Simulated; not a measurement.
# From PBE to G0W0: SiC (P6_3mc)

Aim: the quasiparticle gap of SiC (P6_3mc), starting from PBE.

Program: an electronic-structure code. Level of theory: PBE, then G0W0 on it, plane waves, PAW. Results are calculated unless marked as measured.

**The experiments to reproduce.**

- Gap 3.2 eV: experimental band gap quoted from earlier work; bulk crystal (quoted in “Local vibrational modes of Si vacancy spin qubits in SiC”, 2020, arxiv:2002.00067).

- Gap 3.285 eV: band gap at low temperature, quoted from earlier experiments; bulk crystal (quoted in “Excitation properties of the divacancy in 4H-SiC”, 2018, arxiv:1804.01167).

- Gap 3.26 eV: band gap of pure 4H-SiC, stated as experimental; bulk crystal (pure 4H-SiC, measurement details not given) (quoted in “IBIL Measurement and Optical Simulation of the DI Center in 4H-SiC”, 2023, pmc:10096426).

### Step 1. Set-up

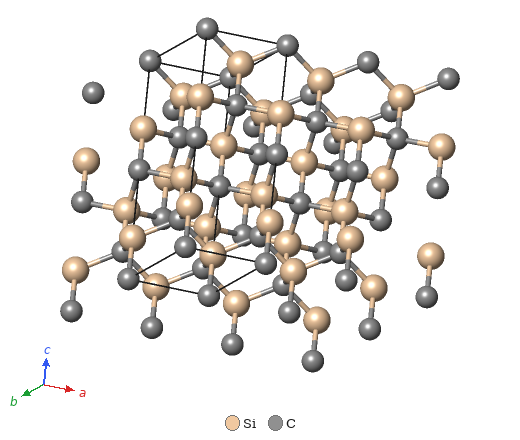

The cell as given, from a free direction (silicon light orange, carbon grey). 3×2×1 cells are drawn. Bonds to atoms that aren't drawn are left out. Some periodic images of atoms are drawn too.

Coordinates:

```cif
data_structure
_symmetry_space_group_name_H-M 'P 1'
_symmetry_Int_Tables_number 1
_cell_length_a 3.0757
_cell_length_b 3.0757
_cell_length_c 10.0706
_cell_angle_alpha 90.000
_cell_angle_beta 90.000
_cell_angle_gamma 120.000
_cell_volume 82.50
loop_
_atom_site_label
_atom_site_type_symbol
_atom_site_fract_x
_atom_site_fract_y
_atom_site_fract_z
_atom_site_occupancy
Si1 Si 0.66667 0.33333 0.93784 1
Si2 Si 0.33333 0.66667 0.43784 1
Si3 Si 0.00000 0.00000 0.68789 1
Si4 Si 0.00000 0.00000 0.18789 1
C5 C 0.66667 0.33333 0.74980 1
C6 C 0.33333 0.66667 0.24980 1
C7 C 0.00000 0.00000 0.50046 1
C8 C 0.00000 0.00000 0.00046 1
```

The cell and positions are those that the Materials Project relaxed with its own functionals (PBE, PBE+U or r2SCAN), kept fixed. The default PAW set here is soft_2. Its files were made with PBE.

### Step 2. Bands along the symmetry lines

Levels along a band path and on the mesh show where this functional puts the band edges.

This step: DFT, PBE, plane waves, PAW.

File input.yaml:

```yaml
crystal:
  lattice:
    - [3.0756941497, 0.0, 0.0]
    - [-1.5378470748, 2.6636292679, 0.0]
    - [0.0, 0.0, 10.07064648]
  atoms:
    - { symbol: Si, position: [0.66666667, 0.33333333, 0.93784198] }
    - { symbol: Si, position: [0.33333333, 0.66666667, 0.43784198] }
    - { symbol: Si, position: [0.0, 0.0, 0.68789438] }
    - { symbol: Si, position: [0.0, 0.0, 0.18789438] }
    - { symbol: C, position: [0.66666667, 0.33333333, 0.74980259] }
    - { symbol: C, position: [0.33333333, 0.66666667, 0.24980259] }
    - { symbol: C, position: [0.0, 0.0, 0.50046005] }
    - { symbol: C, position: [0.0, 0.0, 0.00046005] }
kpoints:
  mp_grid: { grid: [12, 12, 2] }
  band_path:
    path:
      - [[0.0, 0.0, 0.0], [0.5, 0.0, 0.0], [0.33333333, 0.33333333, 0.0], [0.0, 0.0, 0.0], [0.0, 0.0, 0.5], [0.5, 0.0, 0.5], [0.33333333, 0.33333333, 0.5], [0.0, 0.0, 0.5]]
      - [[0.5, 0.0, 0.5], [0.5, 0.0, 0.0]]
      - [[0.33333333, 0.33333333, 0.5], [0.33333333, 0.33333333, 0.0]]
    npoints: 10
hamiltonian:
  xc: pbe
scf:
  occupations: { method: fermi_dirac, width: 0.02 }
  n_extra_bands: 6
output:
  eigenvalues: true
  write_density: true
  write_potential: true
  elf: true
  volumetric_format: npy
```

Launch:

```sh
dft run input.yaml --threads 3 --pin off --max-ram 92160MiB --backend cuda --events-out ev --progress --plain --runs-dir out --devices 1 --max-vram 13GiB
```

Numbers of over 12 decimals in the logs are rounded to 6 here.

The program printed:

```text
scf.n_extra_bands = 6 over 16 filled bands (N_el = 32.0): the run solves 22 bands
GPUs: using 1 of 1 available (devices: 1).
Engine: dft, x86_64-unknown-linux-gnu
Pseudopotentials: kind: paw
Pseudopotential: Si, paw, valence charge 4, recommended cutoff 420 eV (normal), Si.paw
Pseudopotential: C, paw, valence charge 4, recommended cutoff 420 eV (normal), C.paw
Functional definition: PBE
  parameter kappa = 0.804
  parameter beta = 0.066725
  exchange = pbe_x(kappa = kappa, mu = beta*pi^2/3)
  correlation = pbe_c(beta = beta)
device memory: the entry about to start is reckoned to put 2.0 GiB on a device that reports 53.4 GiB free (of which the cap on the GPU budget leaves the run 13.0 GiB)
GPU FFT provider: cuFFT
GPU libraries: cuBLAS 13.8.2, cuFFT 12.4.0, cuSOLVER 12.3.4
Crystal: 8 atoms, lattice volume = 82.504 Å³
Basis set: ecut = 420 eV, 1605 PW (Γ)
Bands: 22, of which v1, the nominal top of the filled ones, is band 16 counted from 1 (15 counted from 0)
Symmetry: 12 space group operations
Space group: P63mc (ITA 186), of the structure as read, at distance tolerance 4.4e-5 Å
k-points: 38 of 288
Non-local potential: Si, projectors of the file, l = 0: 2, l = 1: 2, l = 2: 2
Non-local potential: C, projectors of the file, l = 0: 2, l = 1: 2, l = 2: 1
PAW form: soft (Blöchl's): semilocal exchange-correlation on the pseudo side does not see the compensation charge
PAW one-centre angular grid: Si, 110 points (default); XC on 64 Gauss nodes
PAW one-centre angular grid: C, 110 points (default); XC on 64 Gauss nodes
Initial density: superposition of atomic densities (neutral atoms: chi_scale 0, normalization atom), corrected by the library's trained network
Initial wavefunctions: pseudopotential atomic-orbital guess
GPU buffer pool allocated for 41472 grid points (all kernels)
GPU transforms: local potential and band sums: pruned to the plane-wave sphere, on 24×24×72
Functional: x = pbe(κ = 0.804, μ = 0.219515), c = pbe(β = 0.066725)
SCF iter   1: F=—  HF=-3548.628148 eV  |F-HF|=—  |Δ(HF+E_count)|=         —  Δρ=2.65e-3  dr2=6.17e-3  ethr=1.77e-3  ⟨swp⟩=6.8  Hψ=4829  notcnv=0
preconditioner: auto → none  [insulator: Δε(μ)=2.199 eV  Ē_g=11.353 eV  σ=0.020 eV  W_gap=1.00  n_scr=6 (ndim 8)  ℏωp=23.1 eV  f_vac=0.000  D(μ)=0.00/eV (n_scr^D=0)  ε∞_Penn≈5.1]
SCF iter   2: F=—  HF=-3548.627801 eV  |F-HF|=—  |Δ(HF+E_count)|=   3.47e-4  Δρ=7.59e-4  dr2=2.15e-4  ethr=1.93e-5  ⟨swp⟩=2.3  Hψ=1848  notcnv=0  defer=74
SCF iter   3: F=—  HF=-3548.628000 eV  |F-HF|=—  |Δ(HF+E_count)|=   1.99e-4  Δρ=3.19e-4  dr2=3.48e-5  ethr=6.72e-7  ⟨swp⟩=2.3  Hψ=1386  notcnv=0  defer=74
SCF iter   4: F=—  HF=-3548.628035 eV  |F-HF|=—  |Δ(HF+E_count)|=   3.43e-5  Δρ=5.17e-5  dr2=4.84e-6  ethr=1.09e-7  ⟨swp⟩=2.0  Hψ=1339  notcnv=0  defer=74
SCF iter   5: F=—  HF=-3548.628034 eV  |F-HF|=—  |Δ(HF+E_count)|=   1.76e-7  Δρ=1.73e-5  dr2=2.09e-7  ethr=1.51e-8  ⟨swp⟩=2.0  Hψ=1200  notcnv=0  defer=74
SCF iter   6: F=-3548.628035 eV  HF=-3548.628035 eV  |F-HF|=1.28e-8  |Δ(HF+E_count)|=   2.46e-7  Δρ=3.82e-6  dr2=6.95e-9  ethr=3.13e-10  ⟨swp⟩=6.6  Hψ=2686  notcnv=0
SCF 1 converged in 6 iterations: F = -3548.628035 eV  dr2 = 6.95e-9
  greatest PAW one-centre occupation: 0.646 electrons in one spin orbital (limit 2), on the C atom at site 5 (counted from 0), in its partial waves of l = 0
device memory: the entry about to start is reckoned to put 2.5 GiB on a device that reports 54.0 GiB free (of which the cap on the GPU budget leaves the run 13.0 GiB)
NSCF: frozen V_eff on 93 k-points, pencils in batches of 32, up to order 100
SCF converged after 6 iterations
Free energy (F): -3548.628035 eV
Harris-Foulkes:  -3548.628035 eV  (|F-HF|=1.28e-8)
Internal energy: -3548.628035 eV  (E = F + TS)
E sigma→0 (E₀):  -3548.628035 eV
Fermi energy:    10.699498 eV
--- Per-component energies (eV) ---
  E_band       = 115.780014
  E_kinetic    = 543.613824
  E_local      = -418.471860  (includes V_loc(G=0)·N_el)
  E_nonlocal   = 207.505371
  E_hartree    = 128.941452
  E_xc         = -422.294687
  E_vxc        = -437.851716  (∫ρ·V_xc dr)
  E_paw        = -2448.400881  (= ΣΔE_a)
  E_vpaw       = -36.898267  (= ΣTr[D̂ρ^β])
  E_aug_tail   = 0.000057  (compensation charges beyond the density's cutoff)
  E_ewald      = -1139.521310
  E_smearing   = -0.000000  (= −TS)
  E_closure    = -0.000000  (closes the sum)
  Σ components = -3548.628035   (vs F -3548.628035, Δ=0.00e0)
--- Band table (eV; the first three rows and the last of 38) ---
  k-point 0: bands = [... 12 lower, 9.0041, 9.5352, 9.5877, 9.5877, 14.6981, 15.2769, 15.8900, 15.9221, ... 2 higher]
  k-point 1: bands = [... 12 lower, 9.3814, 9.3814, 9.3814, 9.3814, 14.9067, 14.9067, 16.3646, 16.3646, ... 2 higher]
  k-point 2: bands = [... 12 lower, 8.8310, 9.1336, 9.4546, 9.5369, 15.0353, 15.5795, 15.8104, 16.1043, ... 2 higher]
  k-point 37: bands = [... 12 lower, 6.8335, 6.8335, 7.1356, 7.1356, 12.8305, 12.8305, 16.2777, 16.2777, ... 2 higher]
```

Wall time 8.6 s (1 × NVIDIA H100 80GB HBM3 (shared by 6 runs) with 3 threads of AMD EPYC 7R13 (Zen 3), shared host); peak memory 0.91 GiB; 7.4 s of CPU time.

This step gave:

```yaml
filled_bands: 16
gap: 2.227 eV
valence_top_at: Γ
conduction_bottom_at: M
least_direct_gap: 3.350 eV
```

Over mesh and path the gap is 2.227 eV, from k = Γ to k = (0.500, 0.000, 0.000). The least direct gap found is 3.350 eV, at k = (0.500, 0.000, 0.000).

Electronic bands along the path, in eV, zero at the top of the highest nominally filled band:

```
    point  band 13  band 14  band 15  band 16  band 17  band 18  band 19  band 20
        Γ    -0.58    -0.05     0.00     0.00     5.11     5.69     6.30     6.33
        M    -2.36    -2.22    -1.58    -1.12     2.23     2.36     4.23     4.76
        K    -4.00    -2.87    -2.87    -1.67     3.98     3.98     5.19     5.60
        Γ    -0.58    -0.05     0.00     0.00     5.11     5.69     6.30     6.33
        A    -0.21    -0.21    -0.21    -0.21     5.32     5.32     6.78     6.78
        L    -2.50    -2.50    -1.55    -1.55     2.64     2.64     4.22     4.22
        H    -2.75    -2.75    -2.45    -2.45     3.24     3.24     6.69     6.69
        A    -0.21    -0.21    -0.21    -0.21     5.32     5.32     6.78     6.78
jump to L    -2.50    -2.50    -1.55    -1.55     2.64     2.64     4.22     4.22
        M    -2.36    -2.22    -1.58    -1.12     2.23     2.36     4.23     4.76
jump to H    -2.75    -2.75    -2.45    -2.45     3.24     3.24     6.69     6.69
        K    -4.00    -2.87    -2.87    -1.67     3.98     3.98     5.19     5.60
```

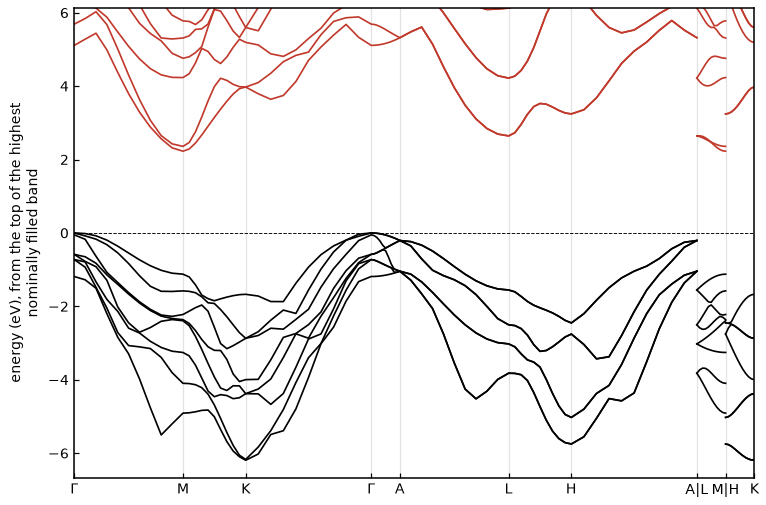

Electronic bands along the path; lines of filled and empty bands in two colours.

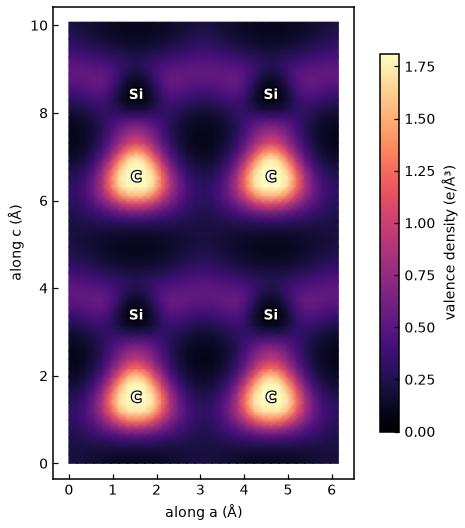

Valence density in the ac plane at fractional y = 0.000, with atoms of Si and C within 0.2 Å of it. It is the smooth field of the valence electrons, not physical close to the nuclei. The map starts off the cell's origin, so that atoms lie inside it.

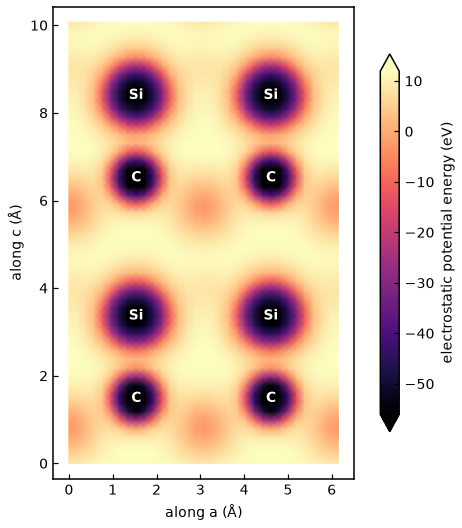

Electrostatic potential energy in the ac plane at fractional y = 0.000, with atoms of Si and C within 0.2 Å of it. With pseudopotentials it is smooth inside the atoms' cores, unlike the true potential. The map starts off the cell's origin, so that atoms lie inside it.

### Step 3. The quasiparticle correction

G0W0 replaces the xc potential by a self-energy built once from the orbitals of the start. Levels are corrected in the window of bands that the input names, at points of the mesh.

This step: G0W0 on PBE, plane waves, PAW.

input.yaml, the sections that differ from step 2:

```yaml
kpoints:
  mp_grid: { grid: [6, 6, 2] }
scf:
  occupations: { method: fixed }
gw:
  n_empty_bands: 529
  ecut_chi: 200.0
  qp_bands: [v2, c2]
  qp_kpoints: band_edges
  screening: { model: contour_deformation }
# crystal, hamiltonian: as in step 2
# output: removed
```

The program printed:

```text
GPUs: using 1 of 1 available (devices: 1).
[...]
GPU FFT provider: cuFFT
GPU libraries: cuBLAS 13.8.2, cuFFT 12.4.0, cuSOLVER 12.3.4
Crystal: 8 atoms, lattice volume = 82.504 Å³
Basis set: ecut = 420 eV, 1605 PW (Γ)
Bands: 24, of which v1, the nominal top of the filled ones, is band 16 counted from 1 (15 counted from 0)
Symmetry: 12 space group operations
[...]
k-points: 14 of 72
[...]
GPU buffer pool allocated for 41472 grid points (all kernels)
[...]
SCF iter   1: F=—  HF=-3548.606233 eV  |F-HF|=—  |Δ(HF+E_count)|=         —  Δρ=2.41e-3  dr2=4.82e-3  ethr=1.77e-3  ⟨swp⟩=4.3  Hψ=1583  notcnv=0  defer=80
[...]
SCF iter   6: F=-3548.606253 eV  HF=-3548.606253 eV  |F-HF|=2.37e-8  |Δ(HF+E_count)|=   8.81e-7  Δρ=7.53e-6  dr2=4.96e-8  ethr=3.13e-10  ⟨swp⟩=9.4  Hψ=1531  notcnv=0
SCF 1 converged in 6 iterations: F = -3548.606253 eV  dr2 = 4.96e-8
[...]
NSCF: frozen V_eff on 14 k-points, pencils in batches of 32, up to order 96
the band table was solved once the SCF had ended and its energy, with any forces and stress, was formed, with the checks that follow a solve (1584 applications of the Hamiltonian). They found nothing against the state; the energy, forces and stress were not computed again (output.eigenvalues in the input reference)
[...]
NSCF: frozen V_eff on 14 k-points
G₀W₀ screening: q 1/14
[... further progress lines ...]
SCF converged after 6 iterations
Free energy (F): -3548.606253 eV
[...]
Internal energy: -3548.606253 eV  (E = F + TS)
E sigma→0 (E₀):  -3548.606253 eV
Fermi energy:    9.591641 eV
[...]
--- Band table (eV; the first three rows and the last of 14) ---
  k-point 0: bands = [... 12 lower, 9.0079, 9.5391, 9.5916, 9.5916, 14.6998, 15.2784, 15.8933, 15.9238, ... 4 higher]
  k-point 1: bands = [... 12 lower, 9.3852, 9.3852, 9.3852, 9.3852, 14.9083, 14.9083, 16.3668, 16.3668, ... 4 higher]
  k-point 2: bands = [... 12 lower, 8.3657, 8.4272, 9.2060, 9.3454, 14.3728, 15.0598, 15.3370, 16.4075, ... 4 higher]
  k-point 13: bands = [... 12 lower, 6.8362, 6.8362, 7.1385, 7.1385, 12.8315, 12.8315, 16.2794, 16.2794, ... 4 higher]
--- G₀W₀: contour deformation, 7 samples at zero and on the imaginary axis and 1 off it, 72 q-points, 529 empty bands' worth ---
  eigenvalues of the whole cell's RPA ε∞ on this k-mesh (on a slab, of 1 + 4πα/V) = 6.9337, 7.0132, 7.0132; static W/v taken at q = 0 is 0.143039
  bands read: the sum over 545 bands ends inside a degenerate multiplet in 7 slots, whose members it reads at an even weight; the widest, k=1: bands 545 to 546 (counted from 1) at 1/2 each
  gw.qp_kpoints: band_edges: 10 of 14 stored k-points solved, in 1 pass; an edge of the gap read off the rows below is read off those points alone
    valence top: of the k-points left out ik 8 came nearest to being solved in a further pass, in band 16 (counted from 1, as in the quasiparticle table): it holds the edge there only if its correction is more favourable than any solved in that band by at least 0.933 eV; those differ by 0.148 eV
    conduction bottom: of the k-points left out ik 10 came nearest to being solved in a further pass, in band 17 (counted from 1, as in the quasiparticle table): it holds the edge there only if its correction is more favourable than any solved in that band by at least 1.087 eV; those differ by 0.231 eV
    ik  band        ε_KS         Σx   Σc(E_QP)       V_xc       Z   E_QP_lin       E_QP  E_QP is
     0    15      9.5916   -18.3593     1.8637   -15.7701  0.7883     8.8623     8.8661  root
     0    16      9.5916   -18.3593     1.8637   -15.7701  0.7883     8.8623     8.8661  root
     0    17     14.6998    -9.1253    -4.9424   -14.4751  0.8016    15.1086    15.1073  root
     0    18     15.2784    -8.9369    -5.0677   -14.4368  0.7989    15.7123    15.7107  root
     1    15      9.3852   -18.3985     1.9258   -15.7316  0.7877     8.6402     8.6442  root
     1    16      9.3852   -18.3985     1.9258   -15.7316  0.7877     8.6402     8.6442  root
     1    17     14.9083    -9.0650    -4.9833   -14.4648  0.8008    15.3262    15.3248  root
     1    18     14.9083    -9.0650    -4.9833   -14.4648  0.8008    15.3262    15.3248  root
     2    15      9.2060   -18.2963     1.8949   -15.6599  0.7875     8.4603     8.4644  root
     2    16      9.3454   -18.4973     1.9395   -15.8138  0.7874     8.5974     8.6014  root
     2    17     14.3728    -7.4895    -4.7987   -12.6321  0.8074    14.7178    14.7168  root
     2    18     15.0598    -7.5137    -4.9570   -12.8496  0.8023    15.4400    15.4387  root
     3    15      9.0339   -18.4547     2.0226   -15.6662  0.7865     8.2635     8.2680  root
     3    16      9.0339   -18.4547     2.0226   -15.6662  0.7865     8.2635     8.2680  root
     3    17     14.5302    -7.5288    -4.8382   -12.7183  0.8065    14.8825    14.8815  root
     3    18     14.5302    -7.5288    -4.8382   -12.7183  0.8065    14.8825    14.8815  root
     4    15      8.2214   -18.0521     2.0958   -15.1625  0.7846     7.4223     7.4277  root
     4    16      8.7481   -18.5972     2.1233   -15.6868  0.7851     7.9562     7.9611  root
     4    17     12.5993    -7.5023    -4.3814   -12.1273  0.8142    12.8433    12.8429  root
     4    18     12.8339    -7.1650    -4.4316   -11.8358  0.8120    13.0735    13.0731  root
     5    15      8.3426   -18.5111     2.2308   -15.4675  0.7835     7.5241     7.5297  root
     5    16      8.3426   -18.5111     2.2308   -15.4675  0.7835     7.5241     7.5297  root
     5    17     12.8072    -7.3659    -4.4307   -12.0440  0.8131    13.0549    13.0545  root
     5    18     12.8072    -7.3659    -4.4307   -12.0440  0.8131    13.0549    13.0545  root
     6    15      8.0122   -18.3858     2.2499   -15.3137  0.7823     7.1840     7.1900  root
     6    16      8.4683   -18.6453     2.2123   -15.6268  0.7838     7.6567     7.6621  root
     6    17     11.8157    -7.4283    -4.1740   -11.7883  0.8147    12.0019    12.0016  root
     6    18     11.9472    -7.3331    -4.2675   -11.8089  0.8164    12.1557    12.1554  root
     7    15      8.0372   -18.5527     2.3275   -15.3928  0.7819     7.1985     7.2047  root
     7    16      8.0372   -18.5527     2.3275   -15.3928  0.7819     7.1985     7.2047  root
     7    17     12.2328    -7.4577    -4.2593   -11.9261  0.8139    12.4421    12.4418  root
     7    18     12.2328    -7.4577    -4.2593   -11.9261  0.8139    12.4421    12.4418  root
    12    15      6.7193   -17.8875     2.5439   -14.4674  0.7749     5.8343     5.8432  root
    12    16      7.9195   -18.6871     2.3360   -15.5219  0.7810     7.0841     7.0903  root
    12    17     13.5649    -7.0926    -4.4881   -11.8432  0.8091    13.8279    13.8274  root
    12    18     13.5649    -7.0926    -4.4881   -11.8432  0.8091    13.8279    13.8274  root
    13    15      7.1385   -18.3251     2.5304   -14.9212  0.7765     6.2568     6.2651  root
    13    16      7.1385   -18.3251     2.5304   -14.9212  0.7765     6.2568     6.2651  root
    13    17     12.8315    -6.8414    -4.3827   -11.4568  0.8155    13.0645    13.0642  root
    13    18     12.8315    -6.8414    -4.3827   -11.4568  0.8155    13.0645    13.0642  root
```

Wall time 61 s (1 × NVIDIA H100 80GB HBM3 (shared by 6 runs) with 3 threads); peak memory 1.9 GiB.

This step gave:

| Property | Result |
| --- | --- |
| bands summed | 545 |
| RPA ε∞ on this mesh (eigenvalues) | 6.934, 7.013, 7.013 |
| plane waves in the screening matrix | 527 |
| q-points in the mesh | 72 |
| G0W0 gap over the corrected points | 3.136 eV |
| k of the valence top | 0, 0, 0 |
| k of the conduction bottom | 0, -0.5, 0 |
| starting gap on the mesh | 2.224 eV |
| Z at the valence top | 0.7883 |
| Z at the conduction bottom | 0.8147 |
| least direct G0W0 gap over the corrected points | 4.340 eV |

Over 10 of 14 irreducible mesh points the G0W0 gap is 3.136 eV, from k = Γ to k = (0.000, -0.500, 0.000). The PBE gap of this run on the mesh is 2.224 eV. The two states that bound the G0W0 gap lie that far apart at the start, so the correction of the gap is 3.136 − 2.224 = +0.912 eV. The start of this run differs from the step before in mesh (12×12×2 and 6×6×2).

(Continued in part 2 of 2.)

[Paths, hosts, dates, memory and timing lines, banners, echoed tables and standing remarks are left out of the program output.]

[Logs are printed without paths, hosts, clocks, repeated set-up lines and the standing remarks that a program may print on its own settings, such as how far it seeks lower states.]

[Runs of the session that timed out or met a known fault of the program may be left out.]

[Cells called generated may have been cut or substituted from an entry of the Crystallography Open Database or the Materials Project.]

[Hosts, paths, dates, database ids (printed as entryN), source tags and the programs' standing remarks are cut or masked in the printed files.]

[Where an RPA ε∞ is given, it is that of the G0W0 mesh and is not shown converged in it. Names of k-points follow the symmetry that the program found, which can be lower than the space group named. Band edges on a path are those of the sampled points; other points can move an edge, and change direct to indirect where valleys lie close.]

[Hybrid gaps are those of their k-mesh and are not shown converged in it.]
